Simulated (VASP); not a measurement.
# Vibrational modes of MgTe

MgTe, hexagonal, space group P6₃mc (No. 186). Drawn is one of the zone-centre modes. The arrows give direction and relative size of each atom's displacement. Modes computed with LDA in VASP (10 × 10 × 6 k-points), at the computed lattice constants.

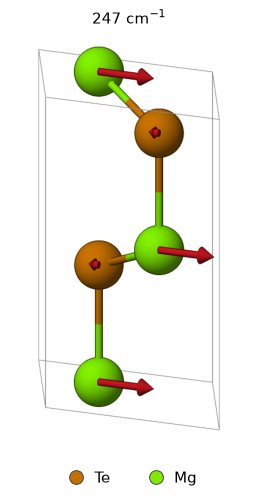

The mode at 247 cm⁻¹ is twofold, so the motion can also point elsewhere; in it Mg has 84 % of the kinetic energy. It absorbs infrared light. The electric field that a polar vibration sets up near the zone centre splits off a longitudinal mode at a higher frequency, which isn't drawn here.

Run time: 23 min on 8 MPI ranks of AMD EPYC 7571, shared host (VASP, DFPT phonons and dielectric response, LDA, MgTe, 4 atoms, k-mesh 10×10×6, cutoff 500 eV).
